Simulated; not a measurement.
**Sr2Ta2O7 (Cmcm): the LDA gap against the k mesh of the density**

How far can the k mesh of the density be lowered for the gap of Sr2Ta2O7 (Cmcm)?

Main program and level: unnamed code; DFT, LDA, plane waves, PAW.

## 1. Starting point

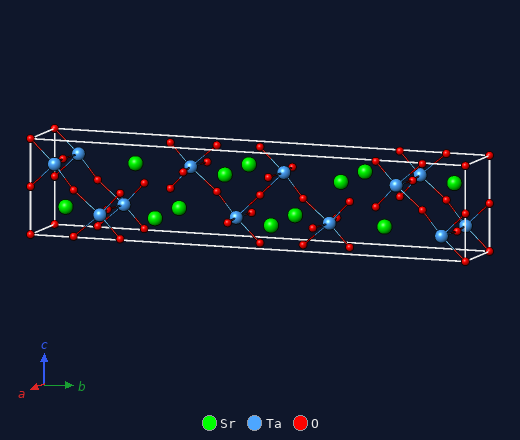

Start, viewed slightly off an axis; strontium green, tantalum blue, oxygen red. This picture shows the conventional cell, with its axes. Some periodic images of atoms are drawn too.

The cell and positions are those that the Materials Project relaxed with its own functionals (PBE, PBE+U or r2SCAN), kept fixed. Spin-orbit coupling is left out unless a step names it. The default PAW set here is soft_2. Its files were made with PBE.

## 2. k mesh of the density: 2×2×2

Contents of input.yaml:

```yaml
crystal:
  lattice:
    - [1.98040119, -13.6865885, 0.0]
    - [1.98040119, 13.6865885, 0.0]
    - [0.0, 0.0, 5.7114251]
  atoms:
    - { symbol: Sr, position: [0.28630084, 0.71369916, 0.75] }
    - { symbol: Sr, position: [0.71369916, 0.28630084, 0.25] }
    - { symbol: Sr, position: [0.44684556, 0.55315444, 0.25] }
    - { symbol: Sr, position: [0.55315444, 0.44684556, 0.75] }
    - { symbol: Ta, position: [0.84052799, 0.15947201, 0.25] }
    - { symbol: Ta, position: [0.15947201, 0.84052799, 0.75] }
    - { symbol: Ta, position: [0.94508996, 0.05491004, 0.75] }
    - { symbol: Ta, position: [0.05491004, 0.94508996, 0.25] }
    - { symbol: O, position: [0.0, 0.0, 0.0] }
    - { symbol: O, position: [0.0, 0.0, 0.5] }
    - { symbol: O, position: [0.54672489, 0.45327511, 0.25] }
    - { symbol: O, position: [0.45327511, 0.54672489, 0.75] }
    - { symbol: O, position: [0.90089705, 0.09910295, 0.0081092] }
    - { symbol: O, position: [0.09910295, 0.90089705, 0.9918908] }
    - { symbol: O, position: [0.09910295, 0.90089705, 0.5081092] }
    - { symbol: O, position: [0.90089705, 0.09910295, 0.4918908] }
    - { symbol: O, position: [0.79384552, 0.20615448, 0.48829209] }
    - { symbol: O, position: [0.20615448, 0.79384552, 0.51170791] }
    - { symbol: O, position: [0.20615448, 0.79384552, 0.98829209] }
    - { symbol: O, position: [0.79384552, 0.20615448, 0.01170791] }
    - { symbol: O, position: [0.35098329, 0.64901671, 0.25] }
    - { symbol: O, position: [0.64901671, 0.35098329, 0.75] }
kpoints:
  mp_grid: { grid: [2, 2, 2] }
  band_path:
    path:
      - [0.0, 0.0, 0.0]
      - [-0.5, 0.5, 0.0]
      - [-0.25523427, 0.74476573, 0.0]
      - [0.25523427, 0.25523427, 0.0]
      - [0.0, 0.0, 0.5]
      - [0.25523427, 0.25523427, 0.5]
      - [-0.25523427, 0.74476573, 0.5]
      - [-0.5, 0.5, 0.5]
    npoints: 1
hamiltonian:
  xc: lda
scf:
  occupations: { method: fixed }
  n_extra_bands: 11
output:
  eigenvalues: true
```

Run with:

```bash
> dft run input.yaml --threads 24 --pin off --max-ram 82944MiB --backend cuda --events-out ev --progress --plain --runs-dir out --devices 1 --max-vram 78GiB
```

Numbers of over 12 decimals in the logs are rounded to 6 here.

The log of the run:

```text
basis.fft_grid_basis auto: the FFT boxes are laid along the combinations [[1, 1, 0], [0, 1, 0], [0, 0, 1]] of the cell's own vectors, 3.961, 13.829 and 5.711 Å long. The dense box has 27×96×40 points. Along the cell's own vectors, as sized, it would have 96×96×40, 3.56 times as many. Of the 8 symmetry operations that the crystal satisfies within crystal.symmetry.tolerance (time reversal apart; of a slab, those that k [...]
scf.n_extra_bands = 11 over 88 filled bands (N_el = 176.0): the run solves 99 bands
GPUs: using 1 of 1 available (devices: 1).
Engine: dft, aarch64-unknown-linux-gnu
Pseudopotentials: kind: paw
Pseudopotential: Sr, paw, valence charge 10, recommended cutoff 420 eV (normal), Sr.paw
Pseudopotential: Ta, paw, valence charge 13, recommended cutoff 420 eV (normal), Ta.paw
Pseudopotential: O, paw, valence charge 6, recommended cutoff 420 eV (normal), O.paw
Functional definition: SPW92
  exchange = slater_x
  correlation = pw_c
device memory: the entry about to start is reckoned to put 11.1 GiB on a device that reports 149.1 GiB free (of which the cap on the GPU budget leaves the run 78.0 GiB)
GPU FFT provider: cuFFT
GPU libraries: cuBLAS 13.8.1, cuFFT 12.4.0, cuSOLVER 12.3.2
GPU matrix products: emulated (plane waves: as basis.precision tells), large ones in fixed point in workspaces of 1.00 GiB
Crystal: 22 atoms, lattice volume = 309.616 Å³
Basis set: ecut = 420 eV, 6073 PW (Γ), FFT grids on a1+a2, a2, a3
Bands: 99, of which v1, the nominal top of the filled ones, is band 88 counted from 1 (87 counted from 0)
Symmetry: 8 space group operations
Space group: Cmcm (ITA 63), of the structure as read, at distance tolerance 6.8e-5 Å
k-points: 6 of 8
Non-local potential: Sr, projectors of the file, l = 0: 3, l = 1: 2, l = 2: 2
Non-local potential: Ta, projectors of the file, l = 0: 3, l = 1: 2, l = 2: 2, l = 3: 1
Non-local potential: O, projectors of the file, l = 0: 2, l = 1: 2, l = 2: 1
PAW form: soft (Blöchl's): semilocal exchange-correlation on the pseudo side does not see the compensation charge
PAW frozen core: Sr, regenerated for the run's functional, and the local potential with it (the file was generated under x = pbe(κ = 0.804, μ = 0.219515), c = pbe(β = 0.066725))
PAW frozen core: Ta, regenerated for the run's functional, and the local potential with it (the file was generated under x = pbe(κ = 0.804, μ = 0.219515), c = pbe(β = 0.066725))
PAW frozen core: O, regenerated for the run's functional, and the local potential with it (the file was generated under x = pbe(κ = 0.804, μ = 0.219515), c = pbe(β = 0.066725))
PAW one-centre angular grid: Sr, 110 points (default); XC on 64 Gauss nodes
PAW one-centre angular grid: Ta, 590 points (default); XC on 64 Gauss nodes
PAW one-centre angular grid: O, 110 points (default); XC on 64 Gauss nodes
Initial density: superposition of atomic densities (neutral atoms: chi_scale 0, normalization atom), corrected by the library's trained network
Initial wavefunctions: pseudopotential atomic-orbital guess
GPU buffer pool allocated for 103680 grid points (all kernels)
GPU transforms: local potential and band sums: pruned to the plane-wave sphere, on 27×96×40
Functional: x = slater, c = lda
SCF iter   1: F=—  HF=-60315.146861 eV  |F-HF|=—  |Δ(HF+E_count)|=         —  Δρ=1.94e-2  dr2=1.25e0  ethr=1.77e-3  ⟨swp⟩=5.2  Hψ=2501  notcnv=0  defer=43
preconditioner: auto → Resta (q_TF=auto, 2.483 Å⁻¹)  ε∞=5.3  [insulator: Δε(μ)=2.575 eV  Ē_g=11.911 eV  n_scr=78 (ndim 8)  ℏωp=24.6 eV  f_vac=0.075  ε∞_Penn≈5.3]
SCF iter   2: F=—  HF=-60314.902083 eV  |F-HF|=—  |Δ(HF+E_count)|=   2.45e-1  Δρ=7.18e-3  dr2=9.11e-2  ethr=7.13e-4  ⟨swp⟩=2.5  Hψ=1051  notcnv=0  defer=51
SCF iter   3: F=—  HF=-60314.879720 eV  |F-HF|=—  |Δ(HF+E_count)|=   2.24e-2  Δρ=2.45e-3  dr2=1.54e-2  ethr=5.18e-5  ⟨swp⟩=2.5  Hψ=967  notcnv=0  defer=53
SCF iter   4: F=—  HF=-60314.875830 eV  |F-HF|=—  |Δ(HF+E_count)|=   3.89e-3  Δρ=1.01e-3  dr2=2.82e-3  ethr=8.73e-6  ⟨swp⟩=3.0  Hψ=834  notcnv=0  defer=54
SCF iter   5: F=—  HF=-60314.875256 eV  |F-HF|=—  |Δ(HF+E_count)|=   5.74e-4  Δρ=2.26e-4  dr2=2.30e-4  ethr=1.60e-6  ⟨swp⟩=2.0  Hψ=962  notcnv=0  defer=54
SCF iter   6: F=—  HF=-60314.875210 eV  |F-HF|=—  |Δ(HF+E_count)|=   4.64e-5  Δρ=1.01e-4  dr2=4.19e-5  ethr=1.31e-7  ⟨swp⟩=2.0  Hψ=790  notcnv=0  defer=50
SCF iter   7: F=—  HF=-60314.875543 eV  |F-HF|=—  |Δ(HF+E_count)|=   3.33e-4  Δρ=6.04e-5  dr2=1.13e-5  ethr=2.38e-8  ⟨swp⟩=2.0  Hψ=982  notcnv=0  defer=43
SCF iter   8: F=—  HF=-60314.875542 eV  |F-HF|=—  |Δ(HF+E_count)|=   9.98e-7  Δρ=2.24e-5  dr2=2.04e-6  ethr=6.43e-9  ⟨swp⟩=2.0  Hψ=950  notcnv=0  defer=43
SCF iter   9: F=—  HF=-60314.875542 eV  |F-HF|=—  |Δ(HF+E_count)|=   2.39e-7  Δρ=5.10e-6  dr2=1.52e-7  ethr=1.16e-9  ⟨swp⟩=2.0  Hψ=796  notcnv=0  defer=43
SCF iter  10: F=-60314.875542 eV  HF=-60314.875542 eV  |F-HF|=2.77e-8  |Δ(HF+E_count)|=   6.56e-8  Δρ=3.56e-6  dr2=3.83e-8  ethr=5.68e-11  ⟨swp⟩=11.7  Hψ=2515  notcnv=0
SCF 1 converged in 10 iterations: F = -60314.875542 eV  dr2 = 3.83e-8
[...]
device memory: the entry about to start is reckoned to put 10.5 GiB on a device that reports 149.1 GiB free (of which the cap on the GPU budget leaves the run 78.0 GiB)
NSCF: frozen V_eff on 8 k-points
SCF converged after 10 iterations
Free energy (F): -60314.875542 eV
Harris-Foulkes:  -60314.875542 eV  (|F-HF|=2.77e-8)
Internal energy: -60314.875542 eV  (E = F + TS)
E sigma→0 (E₀):  -60314.875542 eV
Fermi energy:    7.980185 eV
--- Per-component energies (eV) ---
  E_band       = -1196.749364
  E_kinetic    = 4875.656698
  E_local      = -12113.117063  (includes V_loc(G=0)·N_el)
  E_nonlocal   = 1603.050837
  E_hartree    = 4183.963531
  E_xc         = -2567.935871
  E_vxc        = -2767.757697  (∫ρ·V_xc dr)
  E_paw        = -45045.069334  (= ΣΔE_a)
  E_vpaw       = -1162.547204  (= ΣTr[D̂ρ^β])
  E_aug_tail   = 0.035620  (compensation charges beyond the density's cutoff)
  E_ewald      = -11255.029013
  E_core_change = 3.569054  (= ΣΔE_core)
  E_smearing   = -0.000000  (= −TS)
  E_closure    = -0.000000  (closes the sum)
  Σ components = -60314.875542   (vs F -60314.875542, Δ=0.00e0)
--- Band table (eV; the first three rows and the last of 6) ---
  k-point 0: bands = [... 84 lower, 7.4020, 7.4474, 7.5708, 7.9802, 10.8690, 11.3001, 11.3022, 11.6238, ... 7 higher]
  k-point 1: bands = [... 84 lower, 7.1703, 7.1703, 7.4058, 7.4058, 11.2150, 11.2150, 11.8131, 11.8131, ... 7 higher]
  k-point 2: bands = [... 84 lower, 7.7415, 7.8483, 7.9180, 7.9745, 11.5631, 12.4079, 12.9656, 13.0350, ... 7 higher]
  k-point 5: bands = [... 84 lower, 7.1159, 7.1159, 7.3400, 7.3400, 11.2457, 11.2457, 11.7337, 11.7337, ... 7 higher]
```

Elapsed: 1.6 s, on 1 × NVIDIA GB200 (shared by 2 runs) with 24 threads of Arm Neoverse V2, shared host; peak memory 1.1 GiB.

Numbers from this step:

```
gap                  : 2.889 eV
valence top at       : Γ
conduction bottom at : Γ
least direct gap     : 2.889 eV
```

The gap is direct, at Γ.

## 3. k mesh of the density: 4×4×2

Changes to input.yaml since step 2:

```diff
@@ -29,3 +29,3 @@
 kpoints:
-  mp_grid: { grid: [2, 2, 2] }
+  mp_grid: { grid: [4, 4, 2] }
   band_path:
```

The log of the run:

```text
[...]
GPUs: using 1 of 1 available (devices: 1).
[...]
GPU FFT provider: cuFFT
GPU libraries: cuBLAS 13.8.1, cuFFT 12.4.0, cuSOLVER 12.3.2
[...]
Crystal: 22 atoms, lattice volume = 309.616 Å³
Basis set: ecut = 420 eV, 6073 PW (Γ), FFT grids on a1+a2, a2, a3
Bands: 99, of which v1, the nominal top of the filled ones, is band 88 counted from 1 (87 counted from 0)
[... 1 set-up line as in the run before ...]
[...]
--- Band table (eV; the first three rows and the last of 14) ---
  k-point 0: bands = [... 84 lower, 7.4236, 7.4439, 7.5716, 7.9723, 10.8653, 11.2771, 11.2855, 11.6418, ... 7 higher]
  k-point 1: bands = [... 84 lower, 7.1613, 7.1613, 7.3966, 7.3966, 11.2012, 11.2012, 11.8293, 11.8293, ... 7 higher]
  k-point 2: bands = [... 84 lower, 7.3547, 7.4858, 7.5576, 7.9616, 11.3868, 11.7964, 12.0890, 12.2090, ... 7 higher]
  k-point 13: bands = [... 84 lower, 7.0949, 7.0949, 7.3215, 7.3215, 11.2291, 11.2291, 11.7533, 11.7533, ... 7 higher]
[key lines of the parts left out:]
SCF converged after 11 iterations
Free energy (F): -60315.187175 eV
Fermi energy:    7.972329 eV
```

Run time: 1.7 s. Hardware: 1 × NVIDIA GB200 (shared by 2 runs) with 24 threads; peak memory 1.1 GiB; 6.5 s of CPU time.

Numbers from this step:

```
gap                  : 2.893 eV
valence top at       : Γ
conduction bottom at : Γ
least direct gap     : 2.893 eV
```

The gap is 2.893 eV, +0.004 eV from the run before at this level.

## 4. k mesh of the density: 6×6×4 (the default)

Changes to input.yaml since step 3:

```diff
@@ -29,14 +29,10 @@
 kpoints:
-  mp_grid: { grid: [4, 4, 2] }
+  mp_grid: { grid: [6, 6, 4] }
   band_path:
     path:
-      - [0.0, 0.0, 0.0]
-      - [-0.5, 0.5, 0.0]
-      - [-0.25523427, 0.74476573, 0.0]
-      - [0.25523427, 0.25523427, 0.0]
-      - [0.0, 0.0, 0.5]
-      - [0.25523427, 0.25523427, 0.5]
-      - [-0.25523427, 0.74476573, 0.5]
-      - [-0.5, 0.5, 0.5]
-    npoints: 1
+      - [[0.0, 0.0, 0.0], [-0.5, 0.5, 0.0], [-0.25523427, 0.74476573, 0.0]]
+      - [[0.25523427, 0.25523427, 0.0], [0.0, 0.0, 0.0], [0.0, 0.0, 0.5], [0.25523427, 0.25523427, 0.5]]
+      - [[-0.25523427, 0.74476573, 0.5], [-0.5, 0.5, 0.5], [-0.5, 0.5, 0.0]]
+      - [[0.0, 0.0, 0.0], [0.0, 0.5, 0.0], [0.0, 0.5, 0.5], [0.0, 0.0, 0.5], [-0.5, 0.5, 0.5]]
+    npoints: 10
 hamiltonian:
@@ -44,3 +40,3 @@
 scf:
-  occupations: { method: fixed }
+  occupations: { method: fermi_dirac, width: 0.02 }
   n_extra_bands: 11
```

The log of the run:

```text
[...]
GPUs: using 1 of 1 available (devices: 1).
[...]
concurrent solve slots: 20 of 24 are kept, ahead of what memory takes: no pass of the eigensolver takes more rounds on 20
[...]
GPU FFT provider: cuFFT
GPU libraries: cuBLAS 13.8.1, cuFFT 12.4.0, cuSOLVER 12.3.2
[...]
Crystal: 22 atoms, lattice volume = 309.616 Å³
[...]
--- Band table (eV; the first three rows and the last of 39) ---
  k-point 0: bands = [... 84 lower, 7.4201, 7.4370, 7.5632, 7.9636, 10.8634, 11.2759, 11.2837, 11.6405, ... 7 higher]
  k-point 1: bands = [... 84 lower, 7.1696, 7.2556, 7.4411, 7.7428, 11.0546, 11.2726, 11.6394, 11.8603, ... 7 higher]
  k-point 2: bands = [... 84 lower, 7.1573, 7.1573, 7.3884, 7.3884, 11.1992, 11.1992, 11.8285, 11.8285, ... 7 higher]
  k-point 38: bands = [... 84 lower, 7.0911, 7.0911, 7.3127, 7.3127, 11.2270, 11.2270, 11.7529, 11.7529, ... 7 higher]
[key lines of the parts left out:]
SCF converged after 11 iterations
Free energy (F): -60315.227602 eV
Fermi energy:    9.431485 eV
```

Run time: 4.3 s. Hardware: 1 × NVIDIA GB200 (shared by 2 runs) with 24 threads; peak memory 1.1 GiB; 46 s of CPU time.

Numbers from this step:

```yaml
gap: 2.900 eV
valence_top_at: Γ
conduction_bottom_at: Γ
least_direct_gap: 2.900 eV
```

The gap is 2.900 eV, +0.007 eV from the run before at this level.

## 5. k mesh of the density: 8×8×6

Changes to input.yaml since step 4:

```diff
@@ -29,10 +29,14 @@
 kpoints:
-  mp_grid: { grid: [6, 6, 4] }
+  mp_grid: { grid: [8, 8, 6] }
   band_path:
     path:
-      - [[0.0, 0.0, 0.0], [-0.5, 0.5, 0.0], [-0.25523427, 0.74476573, 0.0]]
-      - [[0.25523427, 0.25523427, 0.0], [0.0, 0.0, 0.0], [0.0, 0.0, 0.5], [0.25523427, 0.25523427, 0.5]]
-      - [[-0.25523427, 0.74476573, 0.5], [-0.5, 0.5, 0.5], [-0.5, 0.5, 0.0]]
-      - [[0.0, 0.0, 0.0], [0.0, 0.5, 0.0], [0.0, 0.5, 0.5], [0.0, 0.0, 0.5], [-0.5, 0.5, 0.5]]
-    npoints: 10
+      - [0.0, 0.0, 0.0]
+      - [-0.5, 0.5, 0.0]
+      - [-0.25523427, 0.74476573, 0.0]
+      - [0.25523427, 0.25523427, 0.0]
+      - [0.0, 0.0, 0.5]
+      - [0.25523427, 0.25523427, 0.5]
+      - [-0.25523427, 0.74476573, 0.5]
+      - [-0.5, 0.5, 0.5]
+    npoints: 1
 hamiltonian:
@@ -40,3 +44,3 @@
 scf:
-  occupations: { method: fermi_dirac, width: 0.02 }
+  occupations: { method: fixed }
   n_extra_bands: 11
```

The log of the run:

```text
[...]
GPUs: using 1 of 1 available (devices: 1).
[...]
GPU FFT provider: cuFFT
GPU libraries: cuBLAS 13.8.1, cuFFT 12.4.0, cuSOLVER 12.3.2
[...]
Crystal: 22 atoms, lattice volume = 309.616 Å³
Basis set: ecut = 420 eV, 6073 PW (Γ), FFT grids on a1+a2, a2, a3
Bands: 99, of which v1, the nominal top of the filled ones, is band 88 counted from 1 (87 counted from 0)
[... 1 set-up line as in the run before ...]
[...]
--- Band table (eV; the first three rows and the last of 84) ---
  k-point 0: bands = [... 84 lower, 7.4200, 7.4369, 7.5630, 7.9634, 10.8634, 11.2760, 11.2837, 11.6405, ... 7 higher]
  k-point 1: bands = [... 84 lower, 7.2401, 7.4085, 7.4504, 7.8568, 10.9679, 11.2587, 11.5970, 11.7287, ... 7 higher]
  k-point 2: bands = [... 84 lower, 7.1078, 7.1504, 7.3583, 7.6110, 11.1111, 11.2853, 11.6600, 11.8622, ... 7 higher]
  k-point 83: bands = [... 84 lower, 7.0910, 7.0910, 7.3126, 7.3126, 11.2270, 11.2270, 11.7529, 11.7529, ... 7 higher]
[key lines of the parts left out:]
SCF converged after 11 iterations
Free energy (F): -60315.227720 eV
Fermi energy:    7.963412 eV
```

The job ended after 4.7 s (1 × NVIDIA GB200 (shared by 2 runs) with 24 threads; peak memory 1.1 GiB).

Numbers from this step:

| Property | Result |
| --- | --- |
| gap | 2.900 eV |
| valence top at | Γ |
| conduction bottom at | Γ |
| least direct gap | 2.900 eV |

The gap is 2.900 eV, as in the run before at this level.

## 6. The series

Differences are against the last row; a negative gap means that bands overlap, and a run with a band path holds that path's time. Times are wall times on 1 × NVIDIA GB200 (shared by 2 runs) with 24 threads of Arm Neoverse V2, shared host, good to a factor of about two.

| k mesh of the density | gap (eV) | direct gap (eV) | gap error (eV) | energy error (meV/atom) | irreducible k | time |
| --- | --- | --- | --- | --- | --- | --- |
| 2×2×2 | 2.889 | 2.889 | −0.011 | +16.0 | 6 | 1.6 s |
| 4×4×2 | 2.893 | 2.893 | −0.007 | +1.8 | 14 | 1.7 s |
| 6×6×4 | 2.900 | 2.900 | −0.0001 | +0.0 | 39 | 4.3 s |
| 8×8×6 | 2.900 | 2.900 | +0.000 | +0.0 | 84 | 4.7 s |

## 7. Outcome

| Quantity | Value |
| --- | --- |
| 2×2×2 | 2.889 eV |
| 4×4×2 | 2.893 eV |
| 6×6×4 | 2.900 eV |
| 8×8×6 | 2.900 eV |

**Reading.** The gap holds to 0.02 eV from 2×2×2 on, the cheapest setting tried. At 2×2×2 the gap is off by −0.011 eV and the energy by +16 meV/atom. The gap is read over the mesh and added points near the edges, so meshes differ mainly through the density and, for a hybrid, the exchange operator.

[Paths, hosts, dates, memory and timing lines, banners, echoed tables and standing remarks are left out of the program output.]

[Logs are printed without paths, hosts, clocks, repeated set-up lines and the standing remarks that a program may print on its own settings, such as how far it seeks lower states.]

[Runs of the session that timed out or met a known fault of the program may be left out.]

[Cells called generated may have been cut or substituted from an entry of the Crystallography Open Database or the Materials Project.]

[Hosts, paths, dates, database ids (printed as entryN), source tags and the programs' standing remarks are cut or masked in the printed files.]
